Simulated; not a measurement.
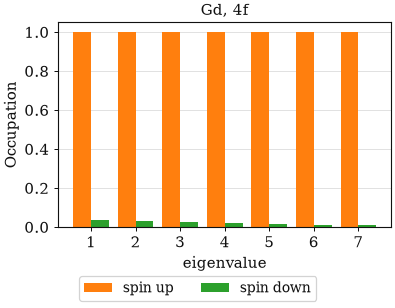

Eigenvalues of the local occupation matrix of the f shell (Löwdin-orthogonalised atomic projectors).

The input:

```
crystal:
  lattice:
    - [7.79179943, 0.0, 0.0]
    - [-3.89589972, 6.74789625, 0.0]
    - [0.0, 0.0, 3.81964794]
  atoms:
    - { symbol: Gd, position: [0.585, 0.0, 0.5], spin: 7.0 }
    - { symbol: Gd, position: [0.415, 0.415, 0.5], spin: 7.0 }
    - { symbol: Gd, position: [0.0, 0.585, 0.5], spin: 7.0 }
    - { symbol: Tl, position: [0.245, 0.0, 0.0] }
    - { symbol: Tl, position: [0.755, 0.755, 0.0] }
    - { symbol: Tl, position: [0.0, 0.245, 0.0] }
    - { symbol: Pd, position: [0.0, 0.0, 0.5] }
    - { symbol: Pd, position: [0.3333333333, 0.6666666667, 0.0] }
    - { symbol: Pd, position: [0.6666666667, 0.3333333333, 0.0] }
basis:
  ecutwfc: 420
kpoints:
  mp_grid: { grid: [3, 3, 6] }
hamiltonian:
  xc: pbesol
scf:
  occupations: { method: gaussian, width: 0.1 }
  lower_state_search: "off"
output:
  forces: true
  stress: true
  eigenvalues: true
  populations: true
  hubbard: { sites: [{ species: Gd, l: f }] }
magnetization:
  spin_polarized: true
```

Run as:
```bash
dft run input.yaml --threads 8 --pin off --max-ram 14336MiB --backend cpu --events-out ev --progress --plain --runs-dir out
```

### How many states of the shell are filled, counting eigenvalues over 0.6?

Counting eigenvalues over 0.6 as filled, Gd has 7 filled f states (f⁷), 7 up and 0 down; the eigenvalues sum to 7.1. The small eigenvalues come from mixing with neighbours' orbitals.

The run may have settled in a state above the lowest, so this need not be the ground state. The atoms aren't at rest in this cell (largest force 1.3 eV/Å), so the relaxed material can differ. The k mesh is coarse for this system. Spin-orbit coupling is left out, which matters for Tl and Gd. Open shells can settle in several states, and this one need not be the lowest.

Run time: the PBEsol single point behind this (9 atoms in its input) took 20 s of wall time on 8 threads of Arm Neoverse V1, with a peak memory of 1.2 GiB. The host was shared, and the program was a development build.
